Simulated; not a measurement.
# Sr₂TaN₃: crystal structure

Sr₂TaN₃ (space group C2/c, No. 15), with a = 5.976 Å, b = 11.177 Å, c = 12.498 Å and β = 92.5°. Cell and atoms were relaxed with PBEsol.

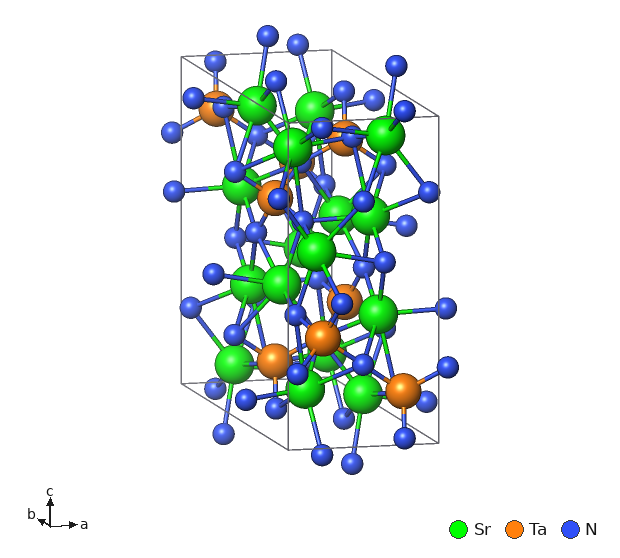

The frame is the conventional cell. Atoms beyond the cell are drawn where they complete the neighbours of those inside.

## Read from the plot

1. How many N atoms surround each Sr, and how far away?
2. By how many N atoms is Ta surrounded, and in which shape?

## Answers

1. Six N, 2.56–3.06 Å away.
2. Four N, at the corners of a tetrahedron, 1.90–1.99 Å away.

The structure is taken as given: this run doesn't tell whether it is the form that the compound takes at room conditions.

Cost of the run (cell relaxation, PBEsol, Sr2TaN3, 24 atoms, k-mesh 5×5×2, cutoff 420 eV): 46 s of wall time on 4 threads of AMD EPYC 9R45 (Zen 5), shared host.
